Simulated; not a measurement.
**Single-point calculation of Ni**

System: Ni (1 atom in the cell).
Method: DFT LDA, scalar-relativistic, plane waves, PAW, PAW set soft_1, spin-polarised.

The structure derives from an entry of the Crystallography Open Database. Figures and captions count atoms from 1; the log counts them from 0 in places.

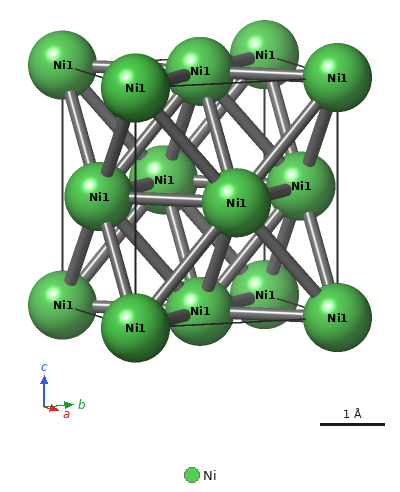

*The input geometry (ball-and-stick view of the cell 4 times as large as that of the calculation, set on its symmetry axes, seen slightly off an axis; atoms are numbered from 1 in the order of the input).*

Input file:
```yaml
crystal:
  lattice:
    - [0.0, 1.9004598953, 1.7121260318]
    - [1.5237921683, 0.0, 1.7121260318]
    - [1.5237921683, 1.9004598953, 0.0]
  atoms:
    - { symbol: Ni, position: [0.0, 0.0, 0.0], spin: 0.7 }
basis:
  ecutwfc: 520.0
kpoints:
  mp_grid: { grid: [22, 22, 22] }
hamiltonian:
  xc: lda
  pseudopotentials: { kind: paw, paw: { folder: soft_1 } }
scf:
  occupations: { method: gaussian, width: 0.15 }
output:
  forces: true
  stress: true
  eigenvalues: true
  populations: true
  write_density: true
  write_potential: true
  elf: true
  volumetric_format: npy
magnetization:
  spin_polarized: true
```

Machine: 1 thread of Intel Xeon @ 2.50GHz (Skylake/Cascade Lake), 32 GiB of memory available, shared host.

Command:
```bash
dft run input.yaml --threads 1 --pin off --max-ram 2048MiB --backend cpu --events-out ev --progress --plain --runs-dir out
```

The program's output:
```
Warning: [file] the record states the generating functional pbe (its physics header spells it `PBE`), which answers neither for hamiltonian.xc's functional nor for the lda family's — results may be inconsistent (PPs are generated against a specific XC)
Engine: dft, x86_64-unknown-linux-gnu
Pseudopotentials: kind: paw
Pseudopotential: Ni, paw, valence charge 18, recommended cutoff 420 eV (normal), [file]
Functional definition: SPW92
  exchange = slater_x
  correlation = pw_c
Crystal: 1 atoms, lattice volume = 9.916 Å³
Basis set: ecut = 520 eV, 269 PW (Γ)
Bands: 14, of which v1, the nominal top of the filled ones, is band 9 counted from 1 (8 counted from 0)
Symmetry: 8 space group operations
Space group: Fmmm (ITA 69), of the structure as read, at distance tolerance 2.1e-5 Å
Magnetic group: BNS 69.521 (UNI 619), of the structure as read, at distance tolerance 2.1e-5 Å
k-points: 1530 of 10648
Non-local potential: Ni, projectors of the file, l = 0: 3, l = 1: 2, l = 2: 3, l = 3: 1
PAW form: soft (Blöchl's): semilocal exchange-correlation on the pseudo side does not see the compensation charge
PAW frozen core: Ni, regenerated for the run's functional, and the local potential with it (the file was generated under x = pbe(κ = 0.804, μ = 0.2195149727645171), c = pbe(β = 0.06672455060314922))
PAW one-centre angular grid: Ni, 590 points (default); XC on 64 Gauss nodes
Initial density: superposition of atomic densities (chi_scale 0.1, normalization cell)
Starting moments: Σ|m| = 0.7 μB on 1 of 1 site
Initial wavefunctions: pseudopotential atomic-orbital guess
Functional: x = slater, c = lda
SCF iter   1: F=—  HF=-5772.599815 eV  |F-HF|=—  |Δ(HF+E_count)|=         —  Δρ=9.65e-2 (↑5.88e-2 ↓9.65e-2)  dr2=1.28e0  dr2_m=3.34e-2  M=0.690 μB ∫|m|=0.720 μB  β_m=0.30  ethr=3.10e-3  ⟨swp⟩=3.8  Hψ=191731  notcnv=0
Mixer restart at iter 1: flushing history
preconditioner: auto → none  [metal: Δε(μ)=0.000 eV  Ē_g=17.001 eV  σ=0.150 eV  W_gap=0.00  n_scr=0 (ndim 8)  ℏωp=37.3 eV  f_vac=0.000  D(μ)=1.88/eV (n_scr^D=34)]
SCF iter   2: F=—  HF=-5772.294841 eV  |F-HF|=—  |Δ(HF+E_count)|=   3.05e-1  Δρ=4.09e-2 (↑4.09e-2 ↓3.17e-2)  dr2=2.47e-1  dr2_m=3.89e-3  M=0.629 μB ∫|m|=0.662 μB  β_m=0.26  ethr=3.10e-3  ⟨swp⟩=3.7  Hψ=111797  notcnv=0  defer=1671
SCF iter   3: F=—  HF=-5772.548823 eV  |F-HF|=—  |Δ(HF+E_count)|=   2.54e-1  Δρ=1.14e-2 (↑1.14e-2 ↓8.05e-3)  dr2=1.17e-2  dr2_m=2.22e-3  M=0.623 μB ∫|m|=0.658 μB  β_m=0.46  ethr=1.37e-3  ⟨swp⟩=2.8  Hψ=75426  notcnv=0  defer=1691
SCF iter   4: F=—  HF=-5773.100515 eV  |F-HF|=—  |Δ(HF+E_count)|=   5.52e-1  Δρ=2.21e-2 (↑7.06e-3 ↓2.21e-2)  dr2=4.42e-2  dr2_m=7.46e-3  M=0.558 μB ∫|m|=0.598 μB  β_m=0.20  ethr=6.50e-5  ⟨swp⟩=2.1  Hψ=90185  notcnv=0  defer=1796
SCF iter   5: F=—  HF=-5773.161054 eV  |F-HF|=—  |Δ(HF+E_count)|=   6.05e-2  Δρ=4.66e-3 (↑2.73e-3 ↓4.66e-3)  dr2=5.35e-4  dr2_m=1.00e-3  M=0.550 μB ∫|m|=0.589 μB  β_m=0.39  ethr=6.50e-5  ⟨swp⟩=2.2  Hψ=81942  notcnv=0  defer=1769
SCF iter   6: F=—  HF=-5773.293848 eV  |F-HF|=—  |Δ(HF+E_count)|=   1.33e-1  Δρ=1.13e-3 (↑5.31e-4 ↓1.13e-3)  dr2=8.52e-5  dr2_m=2.04e-5  M=0.504 μB ∫|m|=0.547 μB  β_m=0.40  ethr=2.97e-6  ⟨swp⟩=3.0  Hψ=98867  notcnv=0  defer=554
SCF iter   7: F=—  HF=-5773.293707 eV  |F-HF|=—  |Δ(HF+E_count)|=   1.42e-4  Δρ=2.91e-4 (↑2.91e-4 ↓2.25e-4)  dr2=1.68e-5  dr2_m=8.34e-7  M=0.505 μB ∫|m|=0.547 μB  β_m=0.70  ethr=4.73e-7  ⟨swp⟩=2.3  Hψ=76077  notcnv=0  defer=326
SCF iter   8: F=—  HF=-5773.293860 eV  |F-HF|=—  |Δ(HF+E_count)|=   1.53e-4  Δρ=1.49e-4 (↑8.72e-5 ↓1.49e-4)  dr2=6.72e-7  dr2_m=1.14e-6  M=0.504 μB ∫|m|=0.546 μB  β_m=0.74  ethr=9.31e-8  ⟨swp⟩=2.0  Hψ=59127  notcnv=0  defer=368
SCF iter   9: F=—  HF=-5773.293867 eV  |F-HF|=—  |Δ(HF+E_count)|=   6.80e-6  Δρ=9.89e-5 (↑9.89e-5 ↓8.23e-5)  dr2=1.55e-8  dr2_m=7.43e-7  M=0.503 μB ∫|m|=0.545 μB  β_m=0.87  ethr=3.73e-9  ⟨swp⟩=2.1  Hψ=69597  notcnv=0  defer=378
SCF iter  10: F=—  HF=-5773.293867 eV  |F-HF|=—  |Δ(HF+E_count)|=   2.36e-8  Δρ=2.62e-5 (↑2.62e-5 ↓2.33e-5)  dr2=2.96e-9  dr2_m=5.34e-8  M=0.503 μB ∫|m|=0.545 μB  β_m=0.93  ethr=8.62e-11  ⟨swp⟩=2.3  Hψ=63846  notcnv=0  defer=375
SCF iter  11: F=—  HF=-5773.293867 eV  |F-HF|=—  |Δ(HF+E_count)|=   4.90e-9  Δρ=4.02e-6 (↑4.02e-6 ↓1.73e-6)  dr2=8.81e-10  dr2_m=4.67e-10  M=0.503 μB ∫|m|=0.545 μB  β_m=0.95  ethr=1.65e-11  ⟨swp⟩=2.5  Hψ=69432  notcnv=0  defer=374
SCF iter  12: F=-5773.293867 eV  HF=-5773.293867 eV  |F-HF|=1.14e-10  |Δ(HF+E_count)|=  1.68e-10  Δρ=1.01e-6 (↑1.01e-6 ↓6.46e-7)  dr2=1.31e-10  dr2_m=6.61e-12  M=0.503 μB ∫|m|=0.545 μB  ethr=4.90e-12  ⟨swp⟩=6.8  Hψ=225749  notcnv=0
SCF 1 converged in 12 iterations: F = -5773.293867 eV  dr2 = 1.31e-10
  greatest PAW one-centre occupation: 1.001 electrons in one spin orbital (limit 2), on the Ni atom at site 0 (counted from 0), in its partial waves of l = 1
```

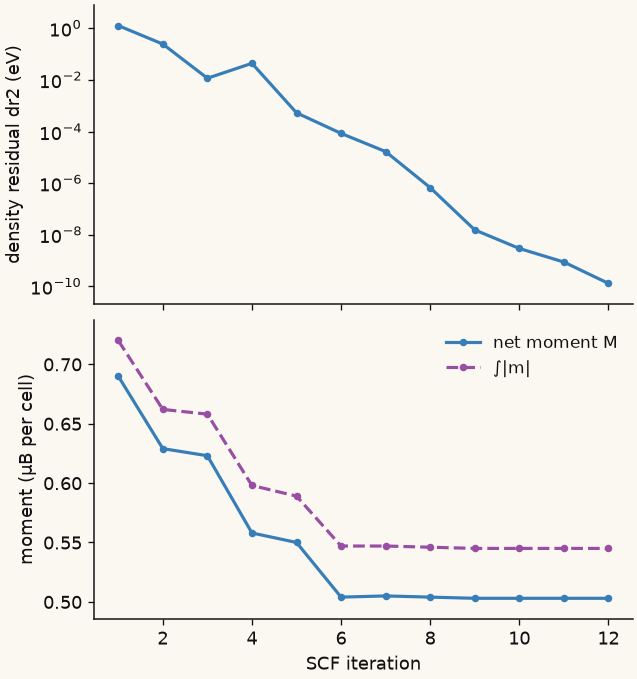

*Convergence of the self-consistent field: density residual dr2 and magnetic moment against the SCF iteration.*

The residual comes down, with one marked jump up, by a factor of about 4, at step 4. The net moment goes from 0.7 to 0.5 μB per cell.

```
SCF converged after 12 iterations
Magnetization: 0.5033 μB (9.2516 up, 8.7484 down)
Absolute magnetization: 0.5459 μB (∫|ρ↑−ρ↓|, with the PAW one-centre terms)
Spin contamination: 0.0025 ħ² per cell (⟨S²⟩ above its minimum at these occupations)
Per-site moments (μB) at R_I (Å): [(0.5232043097189084, 0.9454548701636339)]
Free energy (F): -5773.293867 eV
Harris-Foulkes:  -5773.293867 eV  (|F-HF|=1.14e-10)
Internal energy: -5773.273249 eV  (E = F + TS)
E sigma→0 (E₀):  -5773.283558 eV
Entropy (-TS):   -0.020618 eV (-20.618 meV/atom)
Fermi energy:    19.593095 eV
--- Per-component energies (eV) ---
  E_band       = -256.364017
  E_kinetic    = 342.280332
  E_local      = -2592.760875  (includes V_loc(G=0)·N_el)
  E_nonlocal   = -111.524214
  E_hartree    = 1425.680298
  E_xc         = -113.105642
  E_vxc        = -146.728426  (∫ρ·V_xc dr)
  E_paw        = -1590.280506  (= ΣΔE_a)
  E_vpaw       = -598.992670  (= ΣTr[D̂ρ^β])
  E_aug_tail   = 0.000379  (compensation charges beyond the density's cutoff)
  E_ewald      = -3133.997143
  E_core_change = 0.434121  (= ΣΔE_core)
  E_smearing   = -0.020618  (= −TS)
  E_closure    = 0.000000  (closes the sum)
  Σ components = -5773.293867   (vs F -5773.293867, Δ=0.00e0)
--- Forces (eV/Å), atoms counted from 1 ---
  atom   1  Ni     0.00000000     0.00000000    -0.00000000
  max |Σ_I F_I| component: 2.47e-32 eV/Å
--- Stress (GPa, compression-positive) ---
       15.010970       0.000000       0.000000
        0.000000     -12.136555       0.000000
        0.000000       0.000000      13.900773
  P = ⅓ Tr σ = 5.5917 GPa (55.917 kbar)
--- Band table (eV; the first three rows and the last of 3060) ---
  k-point 0 ↑: bands = ["-83.1906", "-43.8232", "-43.8200", "-43.7956", "9.9059", "16.3948", "17.3079", "17.5728", "17.9182", "18.9393", "44.7719", "46.7327", "48.5330", "50.6241"]
  k-point 1 ↑: bands = ["-83.1894", "-43.8260", "-43.8231", "-43.7984", "9.9943", "16.4114", "17.3080", "17.5781", "17.9113", "18.9222", "44.5020", "46.3805", "47.9837", "49.8143"]
  k-point 2 ↑: bands = ["-83.1859", "-43.8418", "-43.8284", "-43.8027", "10.2568", "16.4542", "17.2862", "17.6129", "17.9014", "18.8747", "43.3081", "45.6652", "47.2166", "49.1254"]
  k-point 1529 ↓: bands = ["-82.4713", "-43.5683", "-43.3866", "-43.2422", "14.7236", "15.8082", "19.4085", "19.4922", "20.4780", "22.0403", "29.8726", "35.7764", "36.2379", "41.2179"]
--- Löwdin populations: 1 site ---
  site symbol       q [e]    m [muB]
     0     Ni     17.7753     0.5203
  spilling = 0.012484 (of n_electrons = 18.000000)
```

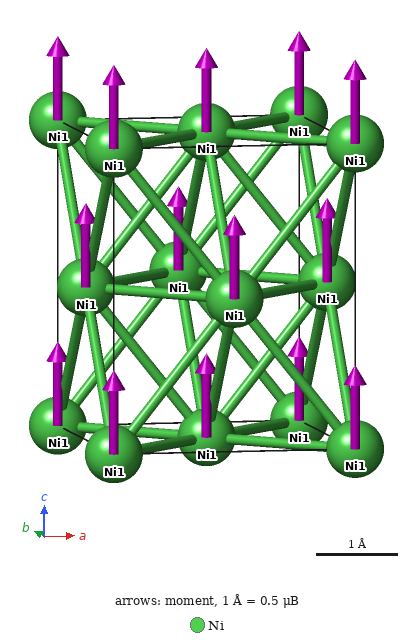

*Magnetic moments of the sites as pink arrows (ball-and-stick view of the cell 4 times as large as that of the calculation, set on its symmetry axes, seen slightly off an axis; atoms are numbered from 1 in the order of the input); small moments hardly show. The run is collinear, so the axis drawn is arbitrary.*

Site moments: Ni1 (0.52 μB). They are counted near the atoms and needn't add up to the moment of the cell.

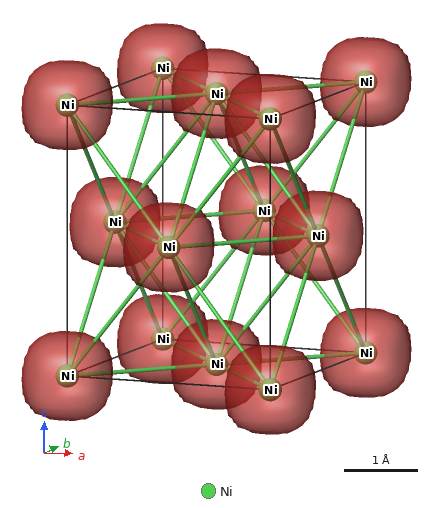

*Isosurface of the spin density (up minus down) at +0.1 e/Å³ (red), seen slightly off an axis. Sticks mark near contacts. The outline is the cell set on symmetry axes.*

The cell of the calculation (1 atoms) carries 0.5 μB net. In a PAW calculation such maps are meaningful between the atoms, not at the nuclei.

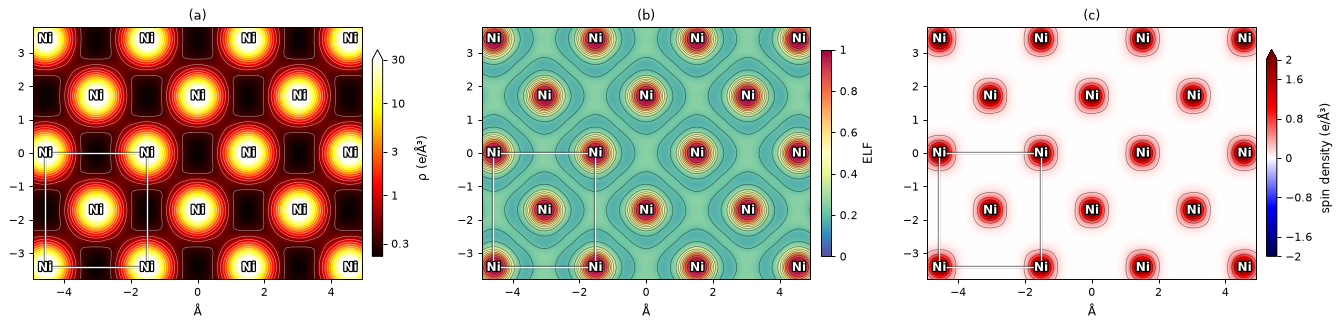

*(a) valence pseudo-density; (b) ELF; (c) spin density (up minus down) on the (001) plane of the conventional cell.*

Atoms in the plane: Ni. Ni–Ni (2.29 Å): ρ at the midpoint is about 0.44 e/Å³; the ELF is about 0.20 at the midpoint (no shared electron pair). Away from the nuclei the density in this plane falls to 0.22 e/Å³ at its lowest. The strong features right at Ni lie inside the PAW spheres (semicore, d or f shells) and say nothing about bonding. The cell of the calculation (1 atoms) carries 0.5 μB net.

Key numbers:

- outcome: converged
- space group (tolerance 0.01 Å): Fmmm (69)
- electrons treated: 18
- free energy: −5773.2939 eV
- Fermi energy: 19.593 eV
- gap on the k-point mesh: none (metallic)
- net moment of the cell: 0.50 μB
- integrated absolute moment: 0.55 μB
- pressure: 5.59 GPa
- largest force (length of the vector): under 0.001 eV/Å
- wall time: 72 s
- peak memory: 0.81 GiB

Remarks:

The electronic state found may not be the lowest one. Warnings of the run: the PAW datasets were made with another functional.
